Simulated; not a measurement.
# Which axis? Three views of SrAlH₅

SrAlH₅ in the orthorhombic space group P2₁2₁2₁, with a = 4.382 Å, b = 5.143 Å and c = 12.505 Å. This is the relaxed structure, by PBEsol.

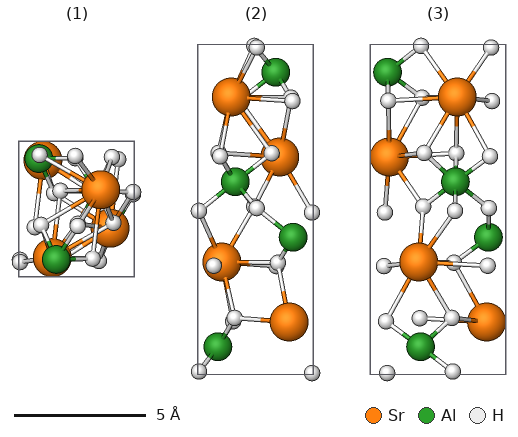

**Panel (1) looks down which axis?** Down c: its outline is spanned by a and b (4.38 by 5.14 Å), which the scale bar confirms.

**Panel (2) looks down which axis?** Down b: its outline is spanned by a and c (4.38 by 12.50 Å), which the scale bar confirms.

**Panel (3) looks down which axis?** Down a: its outline is spanned by b and c (5.14 by 12.50 Å), which the scale bar confirms.

The run says nothing on whether this crystal structure is the stable one.

Cost of the run (cell relaxation, PBEsol, SrAlH5, 28 atoms, k-mesh 6×5×2, cutoff 420 eV): 3.8 min of wall time on 1 thread of Arm Neoverse V2, shared host.
